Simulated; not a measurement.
# Exchange in RbVF₃, computed in two ways

RbVF₃ in the cubic space group Pm3̄m, a = 4.182 Å. Both sets of couplings belong to the same antiferromagnetic state, calculated with the PBEsol+U functional (a plane-wave cutoff of 420 eV and 4 × 8 × 8 k-points for the magnetic cell of 10 atoms), with U = 3.2 eV on V d. One comes from small turns of the moments, whose directions were held while everything else could respond; the other from the magnetic force theorem: the moments turn rigidly by small angles and nothing else responds. Energies follow E = −Σ J(ij) e(i)·e(j) with each pair counted twice, so J > 0 favours parallel moments.

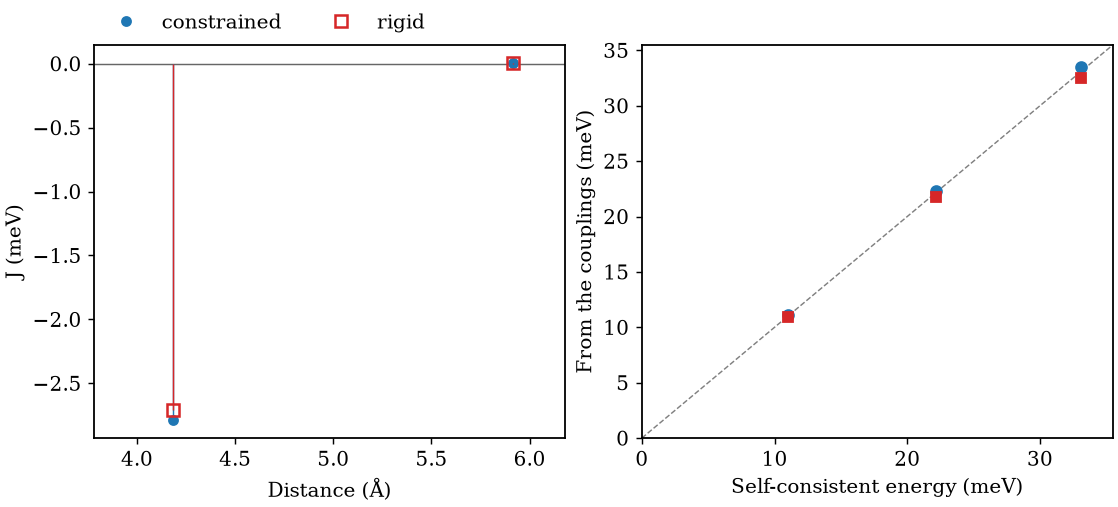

At 4.18 Å, where coupling is strongest, J is −2.79 meV with constrained and −2.71 meV with rigid moments. The second plot sets the energies of three other collinear orders, as the couplings predict them, against self-consistent runs (all per magnetic atom and from this state). The constrained set is off by 0.38 meV at most, the rigid one by 0.54 meV, so for these orders the constrained couplings come closer on the whole. Rigid moments are the cheaper approximation; they can miss the size of a coupling and at times its sign. Whether the real crystal orders in this way isn't compared here.

Wall times of the underlying runs (PBEsol+U, spin-polarised, RbVF3, cutoff 420 eV), all on 4 threads of Intel Xeon Platinum 8488C (Sapphire Rapids), shared host:

| run | atoms | k-mesh | runs | wall time |
| --- | --- | --- | --- | --- |
| SCF | 5 | 8×8×8 | 1 | 5.5 s |
| SCF | 10 | 8×8×4 | 1 | 5.2 s |
| SCF | 10 | 8×4×8 | 1 | 4.6 s |
| SCF, exchange couplings and bands, from a saved state | 10 | 4×8×8 | 2 | 22 s to 1.9 min each |

Each time is that of one step. Some steps read the files of earlier runs, which need not all be listed here.
